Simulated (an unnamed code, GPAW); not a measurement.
# Energy-loss spectra of NaTaSe2 (model structure) at finite momentum

What would EELS show for NaTaSe2 (model structure) at finite q? The structure is a model built here, which may or may not match a known phase. It was built so: All S replaced by Se and V replaced by Ta in the R3m structure of NaVS2. The cell is first relaxed with the unnamed code.

Program: GPAW 26.7.0. Level of theory: DFT, PBE, plane-wave PAW (GPAW data sets), scalar-relativistic, RPA, finite momentum transfer. Results are calculated unless marked as measured.

### Step 1. Set-up

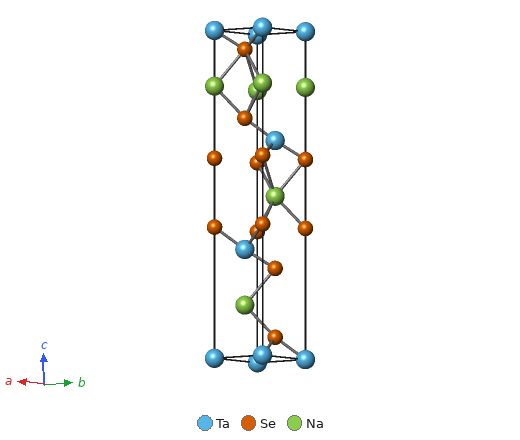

The cell as given, from a free direction (tantalum blue, selenium orange, sodium green). This picture shows the conventional cell, with its axes. Bonds to atoms that aren't drawn are left out. Some periodic images of atoms are drawn too.

### Step 2. Relaxation

The structure was built or cut out here, so it is relaxed before any spectrum is computed.

This step: DFT, PBE, plane-wave PAW, default files, scalar-relativistic, relaxation (unnamed code).

Input file input.yaml:

```yaml
crystal:
  lattice:
    - [1.8067767474, 1.0431430415, 7.5669351]
    - [-1.8067767474, 1.0431430415, 7.5669351]
    - [0.0, -2.086286083, 7.5669351]
  atoms:
    - { symbol: Ta, position: [0.0, 0.0, 0.0] }
    - { symbol: Se, position: [0.6, 0.6, 0.6] }
    - { symbol: Se, position: [0.39, 0.39, 0.39] }
    - { symbol: Na, position: [0.17, 0.17, 0.17] }
kpoints:
  mp_grid: { grid: [7, 7, 7] }
scf:
  occupations: { method: fermi_dirac, width: 0.05 }
hamiltonian:
  xc: pbe
output:
  forces: true
  stress: true
relax:
  f_tol: 0.02
  max_steps: 50
  cell: {}
```

The run is started by

```
dft run input.yaml --threads 1 --pin off --max-ram 4096MiB --backend cpu --events-out ev --progress --plain --runs-dir out
```

Numbers of over 12 decimals in the logs are rounded to 6 here.

The log of the run:

```text
[...]
cell:  # Å, volume = 84.6005 Å³
    - [1.785363, 1.030780, 7.661771]
    - [-1.785363, 1.030780, 7.661771]
    - [0, -2.061560, 7.661771]
  atoms:
    - { symbol: Ta, position: [-0.0015117, -0.0015117, -0.0015117] }
    - { symbol: Se, position: [0.593135, 0.593135, 0.593135] }
    - { symbol: Se, position: [0.403715, 0.403715, 0.403715] }
    - { symbol: Na, position: [0.164662, 0.164662, 0.164662] }
[key lines of the parts left out:]
SCF converged after 7 iterations
Free energy (F): -22359.970156 eV
Fermi energy:    11.159992 eV
P = ⅓ Tr σ = -0.0138 GPa (-0.138 kbar)
```

It took 61 s on 1 thread of Arm Neoverse V2, shared host; peak memory 0.39 GiB.

Relaxation path:

```csv
step,energy less that of the first step (eV),largest force component (eV/Å),pressure (GPa),volume (Å³)
1,0.0000,4.3976,11.38,85.57
2,-0.7899,0.6586,-0.96,88.88
3,-0.8290,0.3256,-1.16,87.60
4,-0.8615,0.1453,-0.03,84.04
5,-0.8644,0.0227,0.00,84.65
6,-0.8645,0.0022,-0.01,84.60
7*,-0.8644,0.0022,-0.01,84.60
```

Relaxation steps marked * repeat the geometry before them on a plane-wave basis chosen anew for their cell, so energy and pressure can jump there.

The run keeps the 6 symmetry operations that it works with, so distortions that break them were not tested.

```csv
"conventional cell, symmetrised",before,after,change
a (Å),3.614,3.571,-1.2 %
b (Å),3.614,3.571,-1.2 %
c (Å),22.701,22.985,+1.3 %
volume (Å³/atom),21.39,21.15,-1.1 %
```

The atoms that moved most (Å, as changes of fractional coordinates times the final cell):

```csv
atom,dx,dy,dz,length
Se3,0.000,0.000,0.315,0.315
Se2,0.000,0.000,-0.158,0.158
Na4,0.000,0.000,-0.123,0.123
Ta1,0.000,0.000,-0.035,0.035
```

Final coordinates:

```cif
data_structure
_symmetry_space_group_name_H-M 'P 1'
_symmetry_Int_Tables_number 1
_cell_length_a 7.9343
_cell_length_b 7.9343
_cell_length_c 7.9343
_cell_angle_alpha 26.008
_cell_angle_beta 26.008
_cell_angle_gamma 26.008
_cell_volume 84.60
loop_
_atom_site_label
_atom_site_type_symbol
_atom_site_fract_x
_atom_site_fract_y
_atom_site_fract_z
_atom_site_occupancy
Ta1 Ta 0.99849 0.99849 0.99849 1
Se2 Se 0.59313 0.59313 0.59313 1
Se3 Se 0.40371 0.40371 0.40371 1
Na4 Na 0.16466 0.16466 0.16466 1
```

The relaxation ends with a largest force component of 0.0022 eV/Å and a pressure of -0.01 GPa.

### Step 3. Ground state

First the ground state: is it a metal or has it a gap?

This step: DFT, PBE, plane-wave PAW (GPAW data sets), scalar-relativistic, ground state (GPAW 26.7.0).

Input file gs.py:

```python
from ase import Atoms
from ase.dft.bandgap import bandgap
from gpaw import GPAW, PW, FermiDirac

atoms = Atoms(['Ta', 'Se', 'Se', 'Na'],
              cell=[[1.785363421683, 1.030780052110, 7.661770996900],
                    [-1.785363421683, 1.030780052110, 7.661770996900],
                    [0.000000000000, -2.061560104220, 7.661770996900]],
              scaled_positions=[[0.998488295600, 0.998488295600, 0.998488295600],
                                [0.593134509500, 0.593134509500, 0.593134509500],
                                [0.403714880800, 0.403714880800, 0.403714880800],
                                [0.164662314200, 0.164662314200, 0.164662314200]],
              pbc=[True, True, True])
atoms.calc = GPAW(mode=PW(500), xc='PBE', kpts={'size': (7, 7, 7), 'gamma': True},
                  occupations=FermiDirac(0.05), maxiter=150, txt='gs.txt')
print('energy (eV)', atoms.get_potential_energy())
print('Fermi level (eV)', atoms.calc.get_fermi_level())
print('valence electrons', atoms.calc.get_number_of_electrons())
print('gap (eV)', bandgap(atoms.calc, output=None)[0])
print('direct gap (eV)', bandgap(atoms.calc, direct=True, output=None)[0])
atoms.calc.write('gs.gpw')
```

The run is started by

```
OMP_NUM_THREADS=1 python gs.py
```

The log of the run:

```text
__  _  _
 | _ |_)|_||  |
 |__||  | ||/\| - 26.7.0

Versions:
  Python: 3.12.14
  ASE:    3.29.0
  Numpy:  2.5.5
  Scipy:  1.18.1
  Libxc:  7.0.0

Input parameters:
  mode=PW(ecut=500.0),
  kpts=MonkhorstPack(size=(7, 7, 7), gamma=True),
  maxiter=150,
  occupations=Occupations(name='fermi-dirac', width=0.05, fixmagmom=False),
  xc=XC(name='PBE')

Diagonalizing LCAO Hamiltonian
Converting LCAO to pw mode

       Ta

[...]
| band index |      eig [eV] | occ [0-2] |
|          0 |       -61.370 |     2.000 |
|        ... |               |           |
|         10 |         3.936 |     2.000 |
|         11 |         3.936 |     2.000 |
[...]
|         22 |        13.604 |     0.000 |
|         23 |        16.016 |     0.000 |

No gap
No difference between direct/indirect transitions

--- standard output ---
energy (eV) -21.326554
Fermi level (eV) 7.498908
valence electrons 32.0
gap (eV) 0.0
direct gap (eV) 0.0
[key lines of the parts left out:]
Converged in 10 steps
Free energy:     -21.331127
dipole moment: (0.000000, -0.000000, 70.840964)  # |e|*Ang
```

Numbers from this step:

```
energy       : -21.33 eV
Fermi energy : 7.499 eV
electrons    : 32
```

There are states at the Fermi level within the smearing, so the occupations stay smeared.

### Step 4. Bands for the response

At the fixed density, many empty bands are solved on the mesh of the response, since the spectrum sums over them.

This step: DFT, PBE, plane-wave PAW (GPAW data sets), scalar-relativistic, bands at fixed density (GPAW 26.7.0).

Input file nscf.py:

```python
from ase.dft.bandgap import bandgap
from gpaw import GPAW, FermiDirac

calc = GPAW('gs.gpw').fixed_density(kpts={'size': (10, 10, 10), 'gamma': True}, nbands=63, convergence={'bands': 57},
                                    occupations=FermiDirac(0.05), txt='nscf.txt')
print('gap (eV)', bandgap(calc, output=None)[0])
print('direct gap (eV)', bandgap(calc, direct=True, output=None)[0])
print('top band over the Fermi level (eV)', min(calc.get_eigenvalues(kpt=k)[56] for k in range(len(calc.get_ibz_k_points()))) - calc.get_fermi_level())
calc.write('full.gpw', mode='all')
```

The run is started by

```
OMP_NUM_THREADS=1 python nscf.py
```

The log of the run:

```text
Diagonalizing LCAO Hamiltonian
Converting LCAO to pw mode
convergence criteria:
- Maximum integral of absolute [eigenst]ate change: 4e-08 eV^2 / valence electron
maximum number of iterations: 150

SCF iterations
|iter     |      energy | eigst |  dens |
|iter:   1||             | +3.48 |       |
|iter:   2||             | +2.25 |       |
|iter:   3||             | +1.09 |       |
[...]
|iter:  11||             | -6.52 |       |
|iter:  12||             | -7.10 |       |
|iter:  13||             | -7.51c|       |
SCF steps: 13
  __  _  _
 | _ |_)|_||  |
 |__||  | ||/\| - 26.7.0

Versions:
  Python: 3.12.14
  ASE:    3.29.0
  Numpy:  2.5.5
  Scipy:  1.18.1
  Libxc:  7.0.0

Input parameters:
  mode=PW(ecut=500.0),
  convergence={'bands': 57},
  gpts=array([42, 42, 42]),
  kpts=MonkhorstPack(size=(10, 10, 10), gamma=True),
  maxiter=150,
  nbands=63,
  occupations=Occupations(name='fermi-dirac', width=0.05, fixmagmom=False),
  parallel={},
  xc=XC(name='PBE')

--- standard output ---
gap (eV) 0.0
direct gap (eV) 0.0
top band over the Fermi level (eV) 26.929531
```

### Step 5. Loss at finite momentum

The inverse dielectric function at finite momentum is what electrons and inelastic X-rays measure.

This step: DFT, PBE, plane-wave PAW (GPAW data sets), scalar-relativistic, RPA, finite momentum transfer (GPAW 26.7.0).

Input file eels.py:

```python
import numpy as np
from gpaw.response.df import DielectricFunction

df = DielectricFunction('full.gpw', frequencies={'type': 'nonlinear', 'domega0': 0.03, 'omega2': 8},
                        ecut=60,
                        eta=0.1,
                        nbands=57,
                        txt='df.txt')
for i, q_c in enumerate([[0.1000000000, 0.0000000000, 0.0000000000], [0.2000000000, 0.0000000000, 0.0000000000], [0.5000000000, 0.0000000000, 0.0000000000]]):
    df.get_eels_spectrum(xc='RPA', q_c=np.array(q_c), filename=f'eels_{i}.csv')
```

The run is started by

```
OMP_NUM_THREADS=1 python eels.py
```

The log of the run:

```text
Using integrator: PointIntegrator
NonLinearFrequencyDescriptor(from 0.000 to 99.342 eV, 540 points)
Nonperiodic BCs:  [False False False]
Using integrator: PointIntegrator
NonLinearFrequencyDescriptor(from 0.000 to 99.342 eV, 540 points)
Nonperiodic BCs:  [False False False]
Using integrator: PointIntegrator

Calculating chi0 body with:
    Ground state adapter containing:
    Number of spins: 1
    Number of kpoints: 1000
    Number of irreducible kpoints: 116
    Number of completely occupied states: 15
    Number of partially occupied states: 18

    Linear response parametrization:
    q_c: [0.1, 0.0, 0.0]
    Number of frequency points: 540
    Planewave cutoff: 60.0
    Number of bands: 57
    Number of planewaves: 85
    Broadening (eta): 0.1

Integrating chi0 body.

Symmetries of q_c:
    Direct symmetries (Uq -> q): 2
    Indirect symmetries (TUq -> q): 0
In total 2 allowed symmetries.

550 groups of equivalent kpoints. 45.000000% reduction.

Integral kind: spectral function
```

This step gave:

```
centre of weight of the strongest loss peak in the window : 18.97 eV
```

|q| = 0.21 Å⁻¹. The momentum lies along (0.86, 0.50, 0.13); shown as far as the bands summed reach, 27 eV; sum at mesh points, not converged in k. Loss function −Im 1/ε(q,E), q = 0.21 Å⁻¹ against energy loss; read off at these points:

```csv
energy loss (eV),"loss function −Im 1/ε(q,E), q = 0.21 Å⁻¹"
0.0,0
1.0,0.0163
2.0,0.141
3.0,0.168
4.0,0.114
5.0,0.103
6.0,0.126
7.0,0.154
8.0,0.228
9.0,0.278
10.0,0.309
11.0,0.406
12.0,0.484
13.0,0.630
14.0,0.831
15.0,0.974
16.0,1.20
17.0,1.83
18.0,1.97
18.7,2.36
19.0,2.23
20.0,2.08
21.0,1.66
22.0,1.17
23.0,1.02
24.0,0.824
25.0,0.619
26.0,0.485
```

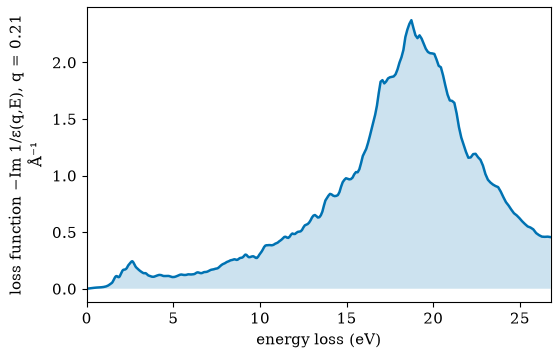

Loss function −Im 1/ε(q,E), q = 0.21 Å⁻¹ against energy loss.

The loss function −Im 1/ε(q,E), q = 0.21 Å⁻¹ has its highest peak at 18.7 eV.

### Step 6. Outcome

```json
{"centre of weight of the strongest loss peak in the window (loss at finite momentum, q = 0.20 per Å)": "19.0 eV"}
```

**Reading.** At q = 0.21 Å⁻¹ the loss function has distinct maxima near 2.6 eV and 18.7 eV. Heights and fine structure depend on the k-mesh and the broadening typed. Spin-orbit coupling is left out although heavy atoms are present. The window ends at 27 eV, and stronger loss can lie above it. 

[Machine, clock and banner lines and Python warnings are left out of the logs.]

[Logs are printed without paths, hosts, clocks, repeated set-up lines and the standing remarks that a program may print on its own settings, such as how far it seeks lower states.]

[Hosts, paths, dates, database ids (printed as entryN), source tags and the programs' standing remarks are cut or masked in the printed files.]
